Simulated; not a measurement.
## Angle-resolved view of the (110) face of fcc Al (8-atom slab)

Aim: the bands that angle-resolved photoemission would see on the (110) face of fcc Al (8-atom slab), and the vacuum level.

From the literature, measured:
- Work function, clean Al(110): 4.28 eV (quoted literature experimental value). Quoted in “Microstructure, Corrosion and Mechanical Properties of TiC Particles/Al-5Mg Composite Fillers for Tungsten Arc Welding of 5083 Aluminum Alloy”, 2019, pmc:6766326.

Program: an electronic-structure code. Level of theory: DFT, PBEsol, plane-wave PAW, scalar-relativistic; PAW set soft_1. Results are calculated unless marked as measured.

## Step 1: The structure

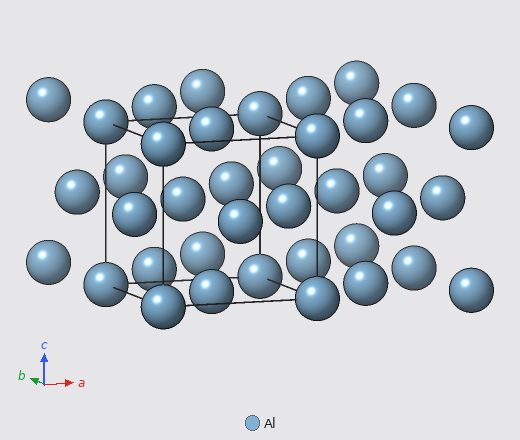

The starting structure, seen slightly off an axis (aluminium light blue). 2×2×1 cells are drawn. This picture shows the conventional cell, with its axes. Some periodic images of atoms are drawn too.

## Step 2: The crystal that the slab is cut from

The crystal itself, as given and without relaxation, is the reference for what the surface changes.

input.yaml reads:

```yaml
crystal:
  lattice:
    - [0.0, 2.024805, 2.024805]
    - [2.024805, 0.0, 2.024805]
    - [2.024805, 2.024805, 0.0]
  atoms:
    - { symbol: Al, position: [0.0, 0.0, 0.0] }
kpoints:
  mp_grid: { grid: [10, 10, 10] }
scf:
  occupations: { method: fermi_dirac, width: 0.05 }
  n_extra_bands: 4
hamiltonian:
  xc: pbesol
  pseudopotentials: { kind: paw, paw: { folder: soft_1 }, xc_functional: pbe }
output:
  forces: true
  stress: true
```

The run is started by

```bash
$ dft run input.yaml --threads 8 --pin off --max-ram 22528MiB --backend cpu --events-out ev --progress --plain --runs-dir out
```

Numbers of over 12 decimals in the logs are rounded to 6 here.

The log of the run:

```text
scf.n_extra_bands = 4 over 2 filled bands (N_el = 3.0): the run solves 6 bands
Engine: dft, aarch64-unknown-linux-gnu
Pseudopotentials: kind: paw
Pseudopotential: Al, paw, valence charge 3, recommended cutoff 420 eV (normal), soft_1/Al.paw
Functional definition: PBEsol
  exchange = pbesol_x
  correlation = pbesol_c
Crystal: 1 atoms, lattice volume = 16.603 Å³
Basis set: ecut = 420 eV, 331 PW (Γ), exchange–correlation on 40×40×40 points (8 copies of the dense FFT grid, shifted against one another)
Bands: 6, of which v1, the nominal top of the filled ones, is band 2 counted from 1 (1 counted from 0)
Symmetry: 48 space group operations
Space group: Fm-3m (ITA 225), of the structure as read, at distance tolerance 2.6e-5 Å
k-points: 47 of 1000
Non-local potential: Al, projectors of the file, l = 0: 2, l = 1: 2, l = 2: 1
PAW form: soft (Blöchl's): semilocal exchange-correlation on the pseudo side does not see the compensation charge
PAW frozen core: Al, regenerated for the run's functional, and the local potential with it (the file was generated under x = pbe(κ = 0.804, μ = 0.219515), c = pbe(β = 0.066725))
PAW one-centre angular grid: Al, 110 points (default); XC on 64 Gauss nodes
Initial density: superposition of atomic densities (chi_scale 0.1, normalization cell)
Initial wavefunctions: pseudopotential atomic-orbital guess
Functional: x = pbesol(κ = 0.804, μ = 0.123457), c = pbesol(β = 0.046)
SCF iter   1: F=—  HF=-524.577880 eV  |F-HF|=—  |Δ(HF+E_count)|=         —  Δρ=2.27e-2  dr2=9.19e-2  ethr=3.10e-3  ⟨swp⟩=4.5  Hψ=2465  notcnv=0
preconditioner: auto → none  [metal: Δε(μ)=0.109 eV  Ē_g=13.118 eV  σ=0.050 eV  W_gap=0.46  n_scr=0 (ndim 8)  ℏωp=15.8 eV  f_vac=0.000  D(μ)=0.91/eV (n_scr^D=14)]
SCF iter   2: F=—  HF=-524.542936 eV  |F-HF|=—  |Δ(HF+E_count)|=   3.49e-2  Δρ=1.07e-2  dr2=2.04e-2  ethr=3.06e-3  ⟨swp⟩=1.0  Hψ=658  notcnv=0
SCF iter   3: F=—  HF=-524.529794 eV  |F-HF|=—  |Δ(HF+E_count)|=   1.31e-2  Δρ=2.23e-4  dr2=8.17e-6  ethr=6.80e-4  ⟨swp⟩=1.9  Hψ=347  notcnv=0  defer=19
SCF iter   4: F=—  HF=-524.529791 eV  |F-HF|=—  |Δ(HF+E_count)|=   2.74e-6  Δρ=2.16e-5  dr2=7.91e-8  ethr=3.33e-9  ⟨swp⟩=4.5  Hψ=655  notcnv=0
SCF iter   5: F=-524.529791 eV  HF=-524.529791 eV  |F-HF|=7.73e-12  |Δ(HF+E_count)|=   7.42e-8  Δρ=2.16e-6  dr2=2.91e-10  ethr=2.64e-9  ⟨swp⟩=1.6  Hψ=745  notcnv=0
SCF 1 converged in 5 iterations: F = -524.529791 eV  dr2 = 2.91e-10
  greatest PAW one-centre occupation: 0.449 electrons in one spin orbital (limit 2), on the Al atom at site 0 (counted from 0), in its partial waves of l = 0
SCF converged after 5 iterations
Free energy (F): -524.529791 eV
Harris-Foulkes:  -524.529791 eV  (|F-HF|=7.73e-12)
Internal energy: -524.522420 eV  (E = F + TS)
E sigma→0 (E₀):  -524.526106 eV
Entropy (-TS):   -0.007371 eV (-7.371 meV/atom)
Fermi energy:    7.938897 eV
--- Per-component energies (eV) ---
  E_band       = 10.249271
  E_kinetic    = 22.464321
  E_local      = 10.286532  (includes V_loc(G=0)·N_el)
  E_nonlocal   = 10.029845
  E_hartree    = 0.095541
  E_xc         = -37.362311
  E_vxc        = -29.291380  (∫ρ·V_xc dr)
  E_paw        = -456.692433  (= ΣΔE_a)
  E_vpaw       = -3.431137  (= ΣTr[D̂ρ^β])
  E_aug_tail   = -0.000003  (compensation charges beyond the density's cutoff)
  E_ewald      = -73.363052
  E_core_change = 0.019139  (= ΣΔE_core)
  E_smearing   = -0.007371  (= −TS)
  E_closure    = -0.000000  (closes the sum)
  Σ components = -524.529791   (vs F -524.529791, Δ=0.00e0)
--- Forces (eV/Å), atoms counted from 1 ---
  atom   1  Al    -0.00000000    -0.00000000     0.00000000
  max |Σ_I F_I| component: 4.11e-33 eV/Å
--- Stress (GPa, compression-positive) ---
       -2.047210      -0.000000       0.000000
       -0.000000      -2.047210      -0.000000
        0.000000      -0.000000      -2.047210
  P = ⅓ Tr σ = -2.0472 GPa (-20.472 kbar)
```

Run time: 1.3 s. Hardware: 8 threads of Arm Neoverse V1, shared host; peak memory 0.31 GiB; 1.4 s of CPU time.

This step gave:

- free energy: -524.5298 eV
- energy at zero smearing: -524.5261 eV
- smearing term TS: 0.007371 eV
- Fermi energy: 7.939 eV
- symmetry operations: 48
- pressure: -2.047 GPa

At -2.0 GPa the cell is away from the equilibrium volume of this level: left free, it would shrink.

## Step 3: Relaxing the atoms

System of this step: Al. The cell holds 8 atoms: 8 Al. Cell: a = 4.050 Å, b = 2.864 Å, c = 26.022 Å, α = 90.0°, β = 90.0°, γ = 90.0°. It derives from Al. How the cell was made: stoichiometric; both faces alike. Regions: L1, 1 atom (1 Al); L2, 1 atom (1 Al); L3, 1 atom (1 Al); mid, 2 atoms (2 Al); rest, 3 atoms (3 Al). Vacuum lies along c.

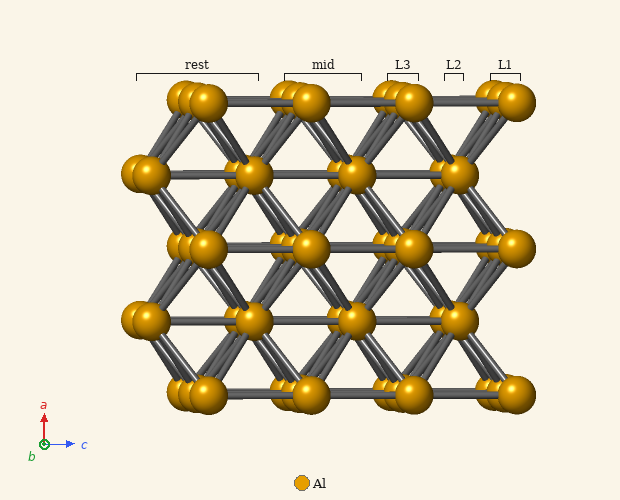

The cell of this step (aluminium orange). 2×2×1 cells are drawn. Some periodic images of atoms are drawn too.

Levels and vacuum steps follow bond lengths, so the atoms are relaxed first. 2 atoms are held to stand for the bulk.

input.yaml reads:

```yaml
crystal:
  lattice:
    - [4.04961, 0.0, 0.0]
    - [0.0, 2.8635066922, 0.0]
    - [0.0, 0.0, 26.0222734226]
  atoms:
    - { symbol: Al, position: [1.0, 0.0, 0.692571057] }
    - { symbol: Al, position: [0.5, 0.5, 0.637550755] }
    - { symbol: Al, position: [1.0, 0.0, 0.582530453] }
    - { symbol: Al, position: [0.5, 0.5, 0.527510151] }
    - { symbol: Al, position: [1.0, 0.0, 0.472489849] }
    - { symbol: Al, position: [0.5, 0.5, 0.417469547] }
    - { symbol: Al, position: [1.0, 0.0, 0.362449245] }
    - { symbol: Al, position: [0.5, 0.5, 0.307428943] }
kpoints:
  mp_grid: { grid: [8, 10, 1] }
scf:
  occupations: { method: fermi_dirac, width: 0.05 }
  n_extra_bands: 8
hamiltonian:
  xc: pbesol
  pseudopotentials: { kind: paw, paw: { folder: soft_1 }, xc_functional: pbe }
output:
  forces: true
  write_potential: true
  volumetric_format: []
relax:
  f_tol: 0.03
  max_steps: 45
  constraints: [{ sites: [3, 4] }]
```

The log of the run:

```text
[...]
Crystal: 8 atoms, lattice volume = 301.757 Å³
Basis set: ecut = 420 eV, 5903 PW (Γ), exchange–correlation on 60×40×360 points (8 copies of the dense FFT grid, shifted against one another)
Bands: 20, of which v1, the nominal top of the filled ones, is band 12 counted from 1 (11 counted from 0)
Symmetry: 8 space group operations
[...]
k-points: 30 of 80
[...]
SCF iter   1: F=—  HF=-4196.013477 eV  |F-HF|=—  |Δ(HF+E_count)|=         —  Δρ=1.89e-2  dr2=1.26e1  ethr=3.10e-3  ⟨swp⟩=10.2  Hψ=4443  notcnv=0  defer=1
[...]
SCF iter   6: F=-4194.714603 eV  HF=-4194.714609 eV  |F-HF|=5.34e-6  |Δ(HF+E_count)|=   2.52e-5  Δρ=2.54e-5  dr2=9.14e-6  ethr=9.38e-8  ⟨swp⟩=11.2  Hψ=5353  notcnv=0
SCF 1 converged in 6 iterations: F = -4194.714603 eV  dr2 = 9.14e-6
[...]
relax step   1: F+E_penalty+E_count = -4194.71460344 eV  Δ(F+E_penalty+E_count) = +0.000e0 eV  max|allowed force component| = 2.630e-1 eV/Å  Δτ_max = 0.0000 Å  (6 SCF iters, dr2 threshold 2.25e-5 eV, accepted)
[...]
iter 1 solved again at ethr=2.91e-4 eV; its pass at ethr=3.10e-3 eV (dr2=6.97e-2 eV) is discarded
[...]
SCF iter   5: F=-4194.741701 eV  HF=-4194.741701 eV  |F-HF|=7.03e-8  |Δ(HF+E_count)|=   9.02e-7  Δρ=3.56e-6  dr2=4.30e-8  ethr=7.60e-9  ⟨swp⟩=9.1  Hψ=4278  notcnv=0
SCF 2 converged in 5 iterations: F = -4194.741701 eV  dr2 = 4.30e-8
[...]
relax step   2: F+E_penalty+E_count = -4194.74170098 eV  Δ(F+E_penalty+E_count) = -2.710e-2 eV  max|allowed force component| = 8.874e-2 eV/Å  Δτ_max = 0.0724 Å  (5 SCF iters, dr2 threshold 4.32e-6 eV, accepted)
SCF iter   1: F=—  HF=-4194.744421 eV  |F-HF|=—  |Δ(HF+E_count)|=         —  Δρ=4.37e-4  dr2=3.54e-3  ethr=2.99e-4  ⟨swp⟩=2.9  Hψ=1594  notcnv=0  defer=38
[...]
SCF iter   5: F=-4194.743859 eV  HF=-4194.743859 eV  |F-HF|=2.44e-9  |Δ(HF+E_count)|=   2.31e-7  Δρ=1.54e-6  dr2=3.06e-8  ethr=4.17e-10  ⟨swp⟩=10.7  Hψ=4157  notcnv=0
SCF 3 converged in 5 iterations: F = -4194.743859 eV  dr2 = 3.06e-8
relax step   3: F+E_penalty+E_count = -4194.74385905 eV  Δ(F+E_penalty+E_count) = -2.158e-3 eV  max|allowed force component| = 3.456e-3 eV/Å  Δτ_max = 0.0202 Å  (5 SCF iters, accepted)
NSCF: frozen V_eff on 30 k-points
the band table was solved once a step of the walk had ended and its energy, with any forces and stress, was formed, with the checks that follow a solve (5500 applications of the Hamiltonian). They found nothing against the state; the energy, forces and stress were not computed again (output.eigenvalues in the input reference)
WARN: The output density's exchange-correlation potential varies sharply where the density is thin. Do not read a vacuum level from v_tot or v_xc, or from such a field of the output density. On a cell that repeats whose density bears no net charge and no dipole along the vacuum's axis use v_es (v_loc + v_h of the components); under efield.dipole_correction with no amplitude use v_es + v_field, which holds any externa [...]
SCF converged after 5 iterations
Free energy (F): -4194.743859 eV
[...]
Internal energy: -4194.719585 eV  (E = F + TS)
E sigma→0 (E₀):  -4194.731722 eV
Entropy (-TS):   -0.024274 eV (-3.034 meV/atom)
Fermi energy:    1.159723 eV
[...]
--- Forces (eV/Å), atoms counted from 1 ---
  atom   1  Al     0.00000000     0.00000000    -0.00156457
  atom   2  Al     0.00000000     0.00000000    -0.00191198
  atom   3  Al     0.00000000     0.00000000    -0.00345600
  atom   4  Al     0.00000000     0.00000000     0.18113052
  atom   5  Al     0.00000000     0.00000000    -0.18113052
  atom   6  Al     0.00000000     0.00000000     0.00345600
  atom   7  Al     0.00000000     0.00000000     0.00191198
  atom   8  Al     0.00000000     0.00000000     0.00156457
  max |Σ_I F_I| component: 4.55e-17 eV/Å
--- Band table (eV; the first three rows and the last of 30) ---
  k-point 0: bands = [... 8 lower, -0.1784, -0.1555, 0.1894, 0.5571, 1.5135, 1.7953, 2.1729, 3.4240, ... 4 higher]
  k-point 1: bands = [... 8 lower, -0.0059, 0.0037, 0.3541, 0.7269, 1.6718, 1.9603, 2.3030, 3.5769, ... 4 higher]
  k-point 2: bands = [... 8 lower, 0.4183, 0.4605, 0.8485, 1.1973, 1.3866, 2.2397, 2.3620, 2.4555, ... 4 higher]
  k-point 29: bands = [... 8 lower, -1.4949, -1.4949, -1.1294, -1.1294, -0.0384, -0.0384, 0.7953, 0.7953, ... 4 higher]
--- Relaxed structure (3 steps of the walk, 3 accepted, 0 SCFs on fresh bases) ---
  F+E_penalty+E_count = -4194.74385905 eV   max|allowed force component| = 3.456e-3 eV/Å
  atoms:
    - { symbol: Al, position: [1.0, 0, 0.690567] }
    - { symbol: Al, position: [0.5, 0.500000, 0.639828] }
    - { symbol: Al, position: [1.0, 0.0, 0.583231] }
    - { symbol: Al, position: [0.5, 0.500000, 0.527510151] }
    - { symbol: Al, position: [1.0, 0.0, 0.472490] }
    - { symbol: Al, position: [0.5, 0.500000, 0.416769] }
    - { symbol: Al, position: [1.0, 0, 0.360172] }
    - { symbol: Al, position: [0.5, 0.500000, 0.309433] }
```

Run time: 5.1 s. Hardware: 8 threads; peak memory 0.79 GiB.

The steps of the relaxation:

```csv
step,energy less that of the first step (eV),largest force component (eV/Å)
1,0.0000,0.2630
2,-0.0271,0.0887
3,-0.0293,0.0035
```

The run keeps the 8 symmetry operations that it works with, so distortions that break them were not tested.

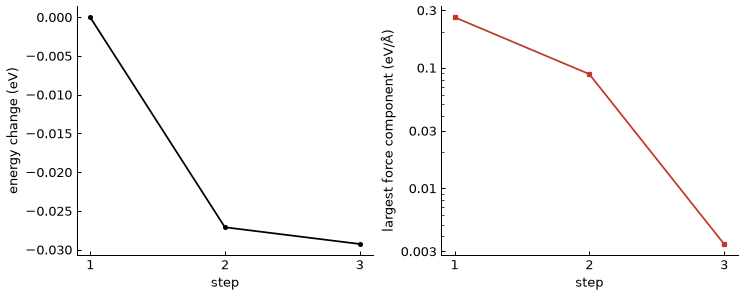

Energy and largest force along the relaxation.

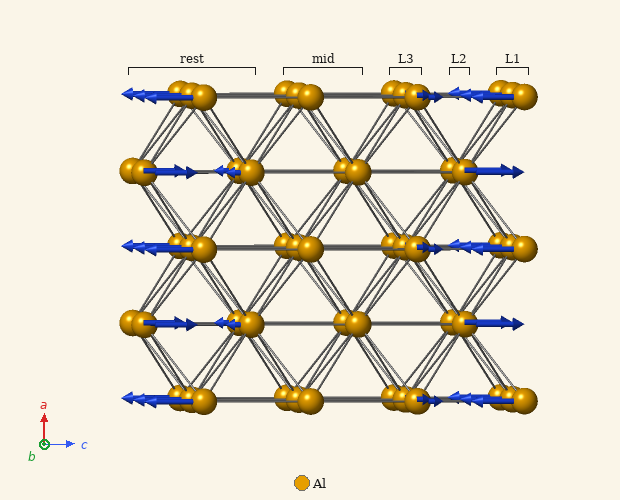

Displacements in the relaxation, exaggerated; the longest in the cell stands for 0.06 Å. 2×2×1 cells are drawn. Some periodic images of atoms are drawn too.

The atoms that moved most (Å):

| atom | dx | dy | dz | length |
| --- | --- | --- | --- | --- |
| Al7 | 0.000 | 0.000 | -0.059 | 0.059 |
| Al2 | 0.000 | 0.000 | 0.059 | 0.059 |
| Al1 | 0.000 | 0.000 | -0.052 | 0.052 |
| Al8 | 0.000 | 0.000 | 0.052 | 0.052 |
| Al6 | 0.000 | 0.000 | -0.018 | 0.018 |
| Al3 | 0.000 | 0.000 | 0.018 | 0.018 |

Numbers from this step:

| Property | Result |
| --- | --- |
| free energy | -4194.7439 eV |
| energy at zero smearing | -4194.7317 eV |
| smearing term TS | 0.02427 eV |
| Fermi energy | 1.160 eV |
| symmetry operations | 8 |
| work function, upper face | 4.179 eV |
| work function, lower face | 4.179 eV |

The relaxation ends 3.7 meV an atom lower, with a largest force component of 0.0035 eV/Å on the free atoms.

## Step 4: Layer-resolved bands, DOS and potential

The main run: bands along the zone's path, each state's share in the top and middle regions, the DOS and the planar potential.

input.yaml reads:

```yaml
crystal:
  lattice:
    - [4.04961, 0.0, 0.0]
    - [0.0, 2.8635066922, 0.0]
    - [0.0, 0.0, 26.0222734226]
  atoms:
    - { symbol: Al, position: [1.0, 0.0, 0.6905669931] }
    - { symbol: Al, position: [0.5, 0.5, 0.6398284568] }
    - { symbol: Al, position: [1.0, 0.0, 0.5832309035] }
    - { symbol: Al, position: [0.5, 0.5, 0.527510151] }
    - { symbol: Al, position: [1.0, 0.0, 0.472489849] }
    - { symbol: Al, position: [0.5, 0.5, 0.4167690965] }
    - { symbol: Al, position: [1.0, 0.0, 0.3601715432] }
    - { symbol: Al, position: [0.5, 0.5, 0.3094330069] }
kpoints:
  mp_grid: { grid: [10, 14, 1] }
scf:
  occupations: { method: fermi_dirac, width: 0.05 }
  n_extra_bands: 10
hamiltonian:
  xc: pbesol
  pseudopotentials: { kind: paw, paw: { folder: soft_1 }, xc_functional: pbe }
output:
  forces: true
  write_potential: true
  volumetric_format: []
  dos:
    projected: true
    de: 0.05
    e_range: [-30, 12]
    method: { smearing: { sigma: 0.15, scheme: gaussian } }
  eigenstates:
    kpoints:
      - [0.5, 0.0, 0.0]
      - [0.45, 0.0, 0.0]
      - [0.4, 0.0, 0.0]
      - [0.35, 0.0, 0.0]
      - [0.3, 0.0, 0.0]
      - [0.25, 0.0, 0.0]
      # [... 40 more points ...]
      - [0.5, 0.07142857, 0.0]
      - [0.5, 0.03571429, 0.0]
    e_range: [-8.0, 4.0]
    unfold:
      supercell_matrix: [[1, 0, 0], [0, 1, 0], [0, 0, 1]]
      layers:
        axis: 3
        edges: [0.155718, 0.38847, 0.420963, 0.579037, 0.61153, 0.844281]
```

The log of the run:

```text
[...]
Crystal: 8 atoms, lattice volume = 301.757 Å³
Basis set: ecut = 420 eV, 5903 PW (Γ), exchange–correlation on 60×40×360 points (8 copies of the dense FFT grid, shifted against one another)
Bands: 22, of which v1, the nominal top of the filled ones, is band 12 counted from 1 (11 counted from 0)
Symmetry: 8 space group operations
[...]
k-points: 48 of 140
[...]
SCF iter   1: F=—  HF=-4195.991128 eV  |F-HF|=—  |Δ(HF+E_count)|=         —  Δρ=1.89e-2  dr2=1.08e1  ethr=3.10e-3  ⟨swp⟩=9.2  Hψ=7434  notcnv=0  defer=12
[...]
SCF iter   8: F=-4194.707478 eV  HF=-4194.707478 eV  |F-HF|=1.42e-8  |Δ(HF+E_count)|=   1.04e-7  Δρ=1.08e-6  dr2=6.95e-9  ethr=4.17e-10  ⟨swp⟩=21.4  Hψ=9997  notcnv=0
SCF 1 converged in 8 iterations: F = -4194.707478 eV  dr2 = 6.95e-9
[...]
SCF converged after 8 iterations
Free energy (F): -4194.707478 eV
[...]
Internal energy: -4194.676667 eV  (E = F + TS)
E sigma→0 (E₀):  -4194.692073 eV
Entropy (-TS):   -0.030811 eV (-3.851 meV/atom)
Fermi energy:    1.148003 eV
[...]
--- Forces (eV/Å), atoms counted from 1 ---
  atom   1  Al     0.00000000     0.00000000    -0.01752306
  atom   2  Al     0.00000000     0.00000000    -0.04541081
  atom   3  Al     0.00000000     0.00000000    -0.03778657
  atom   4  Al     0.00000000     0.00000000     0.13546956
  atom   5  Al     0.00000000     0.00000000    -0.13546956
  atom   6  Al     0.00000000     0.00000000     0.03778657
  atom   7  Al     0.00000000     0.00000000     0.04541081
  atom   8  Al     0.00000000     0.00000000     0.01752306
  max |Σ_I F_I| component: 1.04e-17 eV/Å
--- Band table (eV; the first three rows and the last of 48) ---
  k-point 0: bands = [... 8 lower, -0.1516, -0.1496, 0.2019, 0.5667, 1.5207, 1.8060, 2.1836, 3.4354, ... 6 higher]
  k-point 1: bands = [... 8 lower, -0.0677, -0.0633, 0.2859, 0.6537, 1.6027, 1.8903, 2.2540, 3.5146, ... 6 higher]
  k-point 2: bands = [... 8 lower, 0.1692, 0.1965, 0.5381, 0.9097, 1.8230, 2.1429, 2.3849, 3.2236, ... 6 higher]
  k-point 47: bands = [... 8 lower, -1.4829, -1.4829, -1.1127, -1.1127, -0.0272, -0.0272, 0.7989, 0.7989, ... 6 higher]
```

Elapsed: 6.5 s, on 8 threads; peak memory 0.92 GiB; 48 s of CPU time.

Numbers from this step:

- free energy: -4194.7075 eV
- energy at zero smearing: -4194.6921 eV
- smearing term TS: 0.03081 eV
- Fermi energy: 1.148 eV
- zero of energy: Fermi level
- share of occupied states in no projected shell: 0.015 of the occupied states in the window
- DOS at the Fermi level: 3.888 states/eV/cell
- work function, upper face: 4.181 eV
- work function, lower face: 4.181 eV

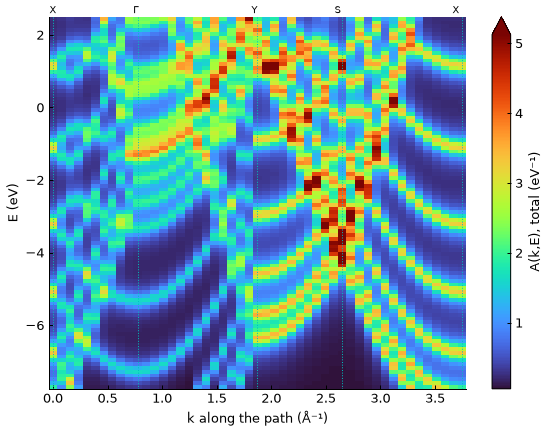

A(k,E), total over k along the path and E. Zero: Fermi level.

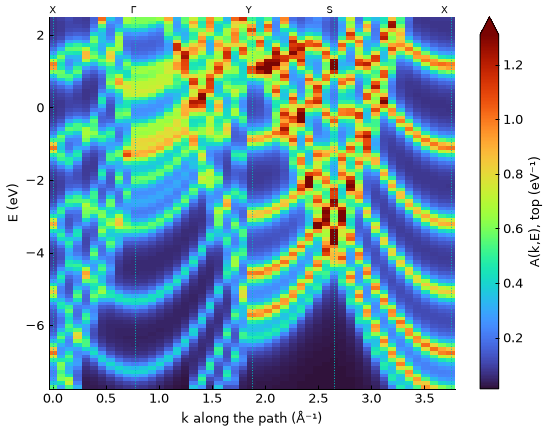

A(k,E), top over k along the path and E. Zero: Fermi level.

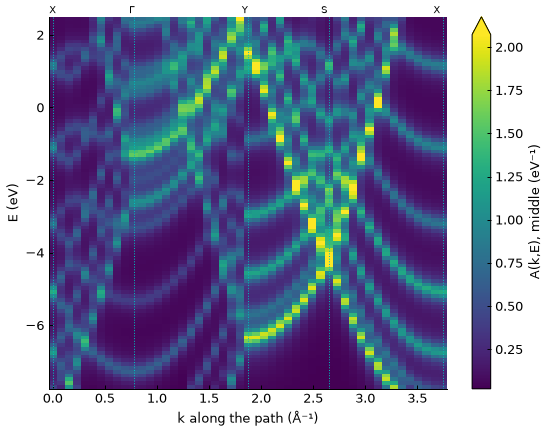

A(k,E), middle over k along the path and E. Zero: Fermi level.

(Part 1 of 3 ends here.)

[Logs are printed without paths, hosts, clocks, repeated set-up lines and the standing remarks that a program may print on its own settings, such as how far it seeks lower states.]

[Hosts, paths, dates, database ids (printed as entryN), source tags and the programs' standing remarks are cut or masked in the printed files.]

[Maps of the electrostatic potential energy from the program leave out the sawtooth potential of an applied field or a dipole correction, so their vacuum need not be flat; work functions include it.]
